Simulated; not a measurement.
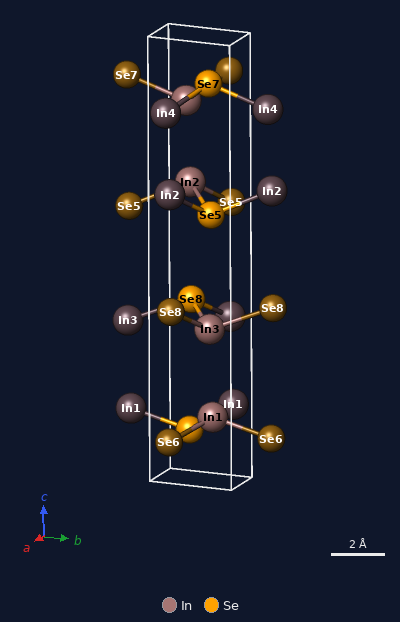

The input geometry of run 1 (ball-and-stick view of the cell of the calculation, set on other vectors, seen slightly off an axis; neighbours outside the cell are drawn fainter; atoms are numbered from 1 in the order of the input). An atom can appear more than once, as a periodic image. Near neighbours in the periodic cell (some may lie outside the picture): In has 3 Se at 2.36 to 2.60 Å; Se has 3 In at 2.36 to 2.60 Å.

# InSe: a changed input and its effect

System: InSe (P1, 8 atoms in the cell).
Method of run 1: DFT PBEsol, scalar-relativistic, plane waves, PAW, no spin polarisation.

The structure derives from an entry of the Crystallography Open Database. Text and figures count atoms from 1; the logs count them from 0 in places.

Input file, run 1:
```yaml
crystal:
  lattice:
    - [4.0183802247, 0.0465393888, -0.0087139646]
    - [-1.9688858194, 3.5019792569, 0.0439864031]
    - [-0.036426535, 0.1912886322, 16.973059904]
  atoms:
    - { symbol: In, position: [0.3144909547, 0.6451315284, 0.1475547902] }
    - { symbol: In, position: [0.6639562777, 0.3010587464, 0.6598977668] }
    - { symbol: In, position: [0.3398488237, 0.6756427523, 0.3458054068] }
    - { symbol: In, position: [0.6972243135, 0.3532580385, 0.8440018277] }
    - { symbol: Se, position: [0.3229044989, 0.6605192302, 0.6029480747] }
    - { symbol: Se, position: [0.6713057866, 0.3562447083, 0.1042109907] }
    - { symbol: Se, position: [0.3437838219, 0.664494771, 0.8978652561] }
    - { symbol: Se, position: [0.6464855229, 0.343650225, 0.397715887] }
basis:
  ecutwfc: 420
kpoints:
  mp_grid: { grid: [12, 12, 4] }
hamiltonian:
  xc: pbesol
scf:
  occupations: { method: gaussian, width: 0.15 }
output:
  forces: true
  stress: true
  eigenvalues: true
```

Launched with:
```bash
dft run input.yaml --threads 2 --pin off --max-ram 5120MiB --backend cpu --events-out ev --progress --plain --runs-dir out
```

Hardware: 2 threads of Arm Neoverse V2, 24 GiB of memory available, shared host.

Output, shortened to warnings, some set-up lines, iterations and results (run 1):
```
Basis set: ecut = 420 eV, 4709 PW (Γ), exchange–correlation on 54×54×240 points (8 copies of the dense FFT grid, shifted against one another)
Symmetry: 1 space group operations
k-points: 292 of 576 (time reversal used)
Initial density: superposition of atomic densities (neutral atoms: chi_scale 0, normalization atom), corrected by the library's trained network
[...]
SCF iter   1: F=—  HF=-43799.621706 eV  |F-HF|=—  |Δ(HF+E_count)|=         —  Δρ=4.26e-3  dr2=1.40e-1  ethr=1.77e-3  ⟨swp⟩=6.2  Hψ=81796  notcnv=0
SCF iter   2: F=—  HF=-43799.690251 eV  |F-HF|=—  |Δ(HF+E_count)|=   6.85e-2  Δρ=5.77e-3  dr2=4.70e-1  ethr=1.21e-4  ⟨swp⟩=2.2  Hψ=39430  notcnv=0  defer=2178
SCF iter   3: F=—  HF=-43799.596870 eV  |F-HF|=—  |Δ(HF+E_count)|=   9.34e-2  Δρ=1.41e-3  dr2=2.03e-2  ethr=1.21e-4  ⟨swp⟩=2.2  Hψ=30668  notcnv=0  defer=2178
SCF iter   4: F=—  HF=-43799.592448 eV  |F-HF|=—  |Δ(HF+E_count)|=   4.42e-3  Δρ=1.71e-4  dr2=1.77e-4  ethr=1.75e-5  ⟨swp⟩=2.0  Hψ=32873  notcnv=0  defer=895
SCF iter   5: F=—  HF=-43799.592440 eV  |F-HF|=—  |Δ(HF+E_count)|=   7.54e-6  Δρ=7.29e-5  dr2=8.39e-5  ethr=1.53e-7  ⟨swp⟩=4.1  Hψ=50383  notcnv=0  defer=1923
SCF iter   6: F=—  HF=-43799.592465 eV  |F-HF|=—  |Δ(HF+E_count)|=   2.45e-5  Δρ=2.30e-5  dr2=8.76e-6  ethr=7.24e-8  ⟨swp⟩=2.0  Hψ=32778  notcnv=0  defer=1861
SCF iter   7: F=—  HF=-43799.592464 eV  |F-HF|=—  |Δ(HF+E_count)|=   6.21e-7  Δρ=9.75e-6  dr2=2.98e-7  ethr=7.55e-9  ⟨swp⟩=2.0  Hψ=21265  notcnv=0  defer=1861
SCF iter   8: F=-43799.592464 eV  HF=-43799.592464 eV  |F-HF|=1.91e-9  |Δ(HF+E_count)|=   6.58e-8  Δρ=3.37e-6  dr2=5.44e-8  ethr=8.62e-11  ⟨swp⟩=11.1  Hψ=107925  notcnv=0
SCF 1 converged in 8 iterations: F = -43799.592464 eV  dr2 = 5.44e-8
SCF converged after 8 iterations
Free energy (F): -43799.592464 eV
Harris-Foulkes:  -43799.592464 eV  (|F-HF|=1.91e-9)
Internal energy: -43799.585118 eV  (E = F + TS)
E sigma→0 (E₀):  -43799.588791 eV
Entropy (-TS):   -0.007346 eV (-0.918 meV/atom)
Fermi energy:    7.382550 eV
--- Per-component energies (eV) ---
  E_band       = -1899.666407
  E_kinetic    = 1458.913172
  E_local      = -16785.864187  (includes V_loc(G=0)·N_el)
  E_nonlocal   = -897.921904
  E_hartree    = 7729.226815
  E_xc         = -1270.684096
  E_vxc        = -796.254138  (∫ρ·V_xc dr)
  E_paw        = -23806.360620  (= ΣΔE_a)
  E_vpaw       = -336.992899  (= ΣTr[D̂ρ^β])
  E_aug_tail   = -0.002283  (compensation charges beyond the density's cutoff)
  E_ewald      = -10231.869428
  E_core_change = 4.977412  (= ΣΔE_core)
  E_smearing   = -0.007346  (= −TS)
  E_closure    = -0.000000  (closes the sum)
  Σ components = -43799.592464   (vs F -43799.592464, Δ=0.00e0)
--- Forces (eV/Å), atoms counted from 1 ---
  atom   1  In    -0.28634962     1.71712172     3.71867065
  atom   2  In    -0.39516297     0.55173724     2.59745311
  atom   3  In    -1.64371840     0.63275214    -3.30263267
  atom   4  In    -0.21830736    -0.71362413    -2.86632405
  atom   5  Se     0.41714541    -0.41598024    -1.70696796
  atom   6  Se     0.28463874    -1.64739623    -2.64570241
  atom   7  Se     0.18006160     0.58572585     1.96674441
  atom   8  Se     1.66168529    -0.71032544     2.23876013
  max |Σ_I F_I| component: 1.09e-5 eV/Å
--- Stress (GPa, compression-positive) ---
       12.601072      -1.070366       0.626797
       -1.070366       8.371623       0.636341
        0.626798       0.636341       0.059565
  P = ⅓ Tr σ = 7.0108 GPa (70.108 kbar)
```

For run 2 the input was changed thus:
```diff
-    - [4.0183802247, 0.0465393888, -0.0087139646]
-    - [-1.9688858194, 3.5019792569, 0.0439864031]
-    - [-0.036426535, 0.1912886322, 16.973059904]
+    - [4.0499987506, 0.0, 0.0]
+    - [-2.0249993753, 3.5074018033, 0.0]
+    - [0.0, 0.0, 16.93]
-    - { symbol: In, position: [0.3144909547, 0.6451315284, 0.1475547902] }
-    - { symbol: In, position: [0.6639562777, 0.3010587464, 0.6598977668] }
-    - { symbol: In, position: [0.3398488237, 0.6756427523, 0.3458054068] }
-    - { symbol: In, position: [0.6972243135, 0.3532580385, 0.8440018277] }
-    - { symbol: Se, position: [0.3229044989, 0.6605192302, 0.6029480747] }
-    - { symbol: Se, position: [0.6713057866, 0.3562447083, 0.1042109907] }
-    - { symbol: Se, position: [0.3437838219, 0.664494771, 0.8978652561] }
-    - { symbol: Se, position: [0.6464855229, 0.343650225, 0.397715887] }
+    - { symbol: In, position: [0.3376422613, 0.656334611, 0.1568754728] }
+    - { symbol: In, position: [0.6653631823, 0.3396178867, 0.6583704165] }
+    - { symbol: In, position: [0.3113602257, 0.6447129384, 0.3388062529] }
+    - { symbol: In, position: [0.6722986064, 0.3630944324, 0.8381205069] }
+    - { symbol: Se, position: [0.3261014707, 0.6538421523, 0.6066288379] }
+    - { symbol: Se, position: [0.6614696072, 0.3259665287, 0.0985891219] }
+    - { symbol: Se, position: [0.3416951156, 0.680430559, 0.904313785] }
+    - { symbol: Se, position: [0.6840695308, 0.3360008913, 0.3982956062] }
```

Predict how the results change.

With the same functional and potentials, run 2 lies 180.0 meV per atom lower. The pressure goes from 7.01 to 4.01 GPa. The largest force goes from 4.106 to 2.896 eV/Å. The SCF takes 15 iterations against 8. The plane waves at Γ go from 4709 to 4701. On the same kind of shared host run 2 took about 1.5 times as long.

Output, shortened to warnings, some set-up lines, iterations and results (run 2):
```
Basis set: ecut = 420 eV, 4701 PW (Γ), exchange–correlation on 60×60×240 points (8 copies of the dense FFT grid, shifted against one another)
Symmetry: 1 space group operations
k-points: 292 of 576 (time reversal used)
Initial density: superposition of atomic densities (neutral atoms: chi_scale 0, normalization atom), corrected by the library's trained network
[...]
SCF iter   1: F=—  HF=-43801.057958 eV  |F-HF|=—  |Δ(HF+E_count)|=         —  Δρ=4.30e-3  dr2=1.10e-1  ethr=1.77e-3  ⟨swp⟩=6.1  Hψ=81260  notcnv=0
SCF iter   2: F=—  HF=-43801.040009 eV  |F-HF|=—  |Δ(HF+E_count)|=   1.79e-2  Δρ=2.14e-3  dr2=4.12e-2  ethr=9.44e-5  ⟨swp⟩=1.0  Hψ=23652  notcnv=0
SCF iter   3: F=—  HF=-43801.033568 eV  |F-HF|=—  |Δ(HF+E_count)|=   6.44e-3  Δρ=7.10e-4  dr2=8.40e-3  ethr=3.55e-5  ⟨swp⟩=2.0  Hψ=21230  notcnv=0
SCF iter   4: F=—  HF=-43801.032754 eV  |F-HF|=—  |Δ(HF+E_count)|=   8.14e-4  Δρ=4.08e-4  dr2=2.10e-3  ethr=7.25e-6  ⟨swp⟩=2.0  Hψ=21529  notcnv=0
SCF iter   5: F=—  HF=-43801.032611 eV  |F-HF|=—  |Δ(HF+E_count)|=   1.43e-4  Δρ=1.90e-4  dr2=5.22e-4  ethr=1.81e-6  ⟨swp⟩=2.0  Hψ=22140  notcnv=0
[... 6 lines ...]
SCF iter  12: F=—  HF=-43801.032639 eV  |F-HF|=—  |Δ(HF+E_count)|=   7.89e-7  Δρ=7.07e-6  dr2=1.54e-6  ethr=3.18e-9  ⟨swp⟩=2.0  Hψ=35138  notcnv=0  defer=1395
SCF iter  13: F=—  HF=-43801.032639 eV  |F-HF|=—  |Δ(HF+E_count)|=   6.99e-8  Δρ=5.26e-6  dr2=5.61e-7  ethr=1.32e-9  ⟨swp⟩=2.0  Hψ=35132  notcnv=0  defer=1395
SCF iter  14: F=—  HF=-43801.032639 eV  |F-HF|=—  |Δ(HF+E_count)|=   3.50e-8  Δρ=2.84e-6  dr2=1.58e-7  ethr=4.84e-10  ⟨swp⟩=2.0  Hψ=35139  notcnv=0  defer=1395
SCF iter  15: F=-43801.032639 eV  HF=-43801.032639 eV  |F-HF|=5.42e-8  |Δ(HF+E_count)|=   3.06e-8  Δρ=1.15e-6  dr2=6.51e-8  ethr=8.62e-11  ⟨swp⟩=10.9  Hψ=94771  notcnv=0
SCF 1 converged in 15 iterations: F = -43801.032639 eV  dr2 = 6.51e-8
SCF converged after 15 iterations
Free energy (F): -43801.032639 eV
Harris-Foulkes:  -43801.032639 eV  (|F-HF|=5.42e-8)
Internal energy: -43801.030760 eV  (E = F + TS)
E sigma→0 (E₀):  -43801.031700 eV
Entropy (-TS):   -0.001879 eV (-0.235 meV/atom)
Fermi energy:    7.232362 eV
--- Per-component energies (eV) ---
  E_band       = -1891.138923
  E_kinetic    = 1453.989474
  E_local      = -16544.654609  (includes V_loc(G=0)·N_el)
  E_nonlocal   = -897.566722
  E_hartree    = 7614.811326
  E_xc         = -1268.661565
  E_vxc        = -793.680387  (∫ρ·V_xc dr)
  E_paw        = -23807.291535  (= ΣΔE_a)
  E_vpaw       = -338.845972  (= ΣTr[D̂ρ^β])
  E_aug_tail   = -0.002283  (compensation charges beyond the density's cutoff)
  E_ewald      = -10356.632260
  E_core_change = 4.977412  (= ΣΔE_core)
  E_smearing   = -0.001879  (= −TS)
  E_closure    = -0.000000  (closes the sum)
  Σ components = -43801.032639   (vs F -43801.032639, Δ=0.00e0)
--- Forces (eV/Å), atoms counted from 1 ---
  atom   1  In    -0.39684626     0.11423055     2.37440703
  atom   2  In     0.18467611    -0.62404984     2.82226077
  atom   3  In     1.13635375     0.78669007    -2.49314578
  atom   4  In     0.33550387    -0.40858684    -1.64450226
  atom   5  Se    -0.18844114     0.68819103    -2.06322991
  atom   6  Se     0.38767291    -0.11402692    -1.51130739
  atom   7  Se    -0.32832162     0.33923560     0.86674456
  atom   8  Se    -1.13059723    -0.78168452     1.64879442
  max |Σ_I F_I| component: 2.14e-5 eV/Å
--- Stress (GPa, compression-positive) ---
        7.273237       0.117009      -1.109200
        0.117009       4.547480      -0.693299
       -1.109200      -0.693299       0.197682
  P = ⅓ Tr σ = 4.0061 GPa (40.061 kbar)
```

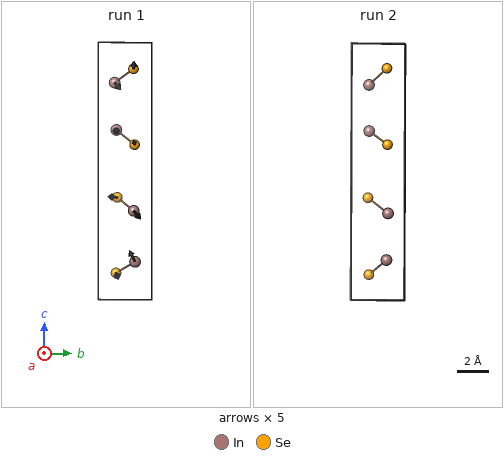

The two input geometries at one scale (ball-and-stick view of the cell of the calculation, set on other vectors, along the a axis). The black arrows on the first give the shifts of the atoms relative to the cell, with their mean removed, magnified 5 times. The atom that moves furthest relative to the cell is an In atom (0.18 Å). Largest moves by element: In 0.18 Å, Se 0.17 Å. (The mean shift of all atoms is removed.) The drawn cell changes at constant volume: a 4.018 → 4.050 Å (+0.8 %), b 4.019 → 4.050 Å (+0.8 %), c 16.974 → 16.930 Å (−0.3 %), α 89.8° → 90.0°, β 88.7° → 90.0°, γ 61.3° → 60.0°. Among the contacts that change: In–Se 2.365 → 2.597 Å, In–Se 2.390 → 2.569 Å, In–Se 2.593 → 2.420 Å, In–Se 2.462 → 2.603 Å.

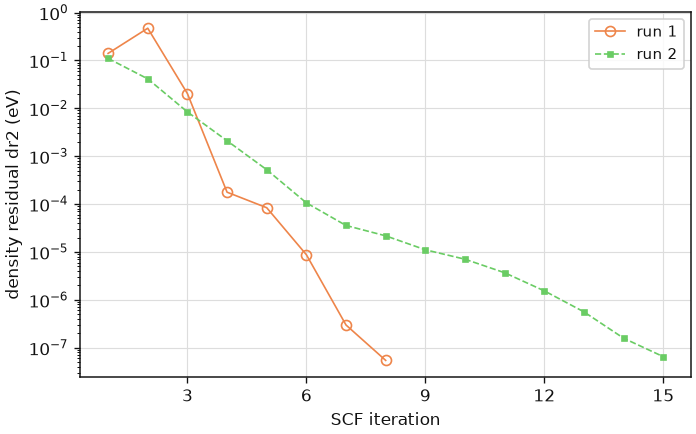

Convergence of the two runs: density residual dr2 against the SCF iteration. Run 1 takes 8 iterations in all, and run 2 takes 15.

The two runs side by side:

| quantity | run 1 | run 2 |
| --- | --- | --- |
| outcome | converged | converged |
| free energy per atom (eV) | −5474.9491 | −5475.1291 |
| energy per atom, smearing taken to zero (eV) | −5474.9486 | −5475.1290 |
| gap on the mesh (eV) | 0.00 | 0.00 |
| pressure (GPa) | 7.01 | 4.01 |
| volume per atom (Å³) | 30.05 | 30.06 |
| largest force (eV/Å) | 4.106 | 2.896 |
| SCF iterations | 8 | 15 |
| irreducible k-points | 292 | 292 |
| plane waves at Γ | 4709 | 4701 |
| wall time (shared host) | 3.6 min | 5.2 min |
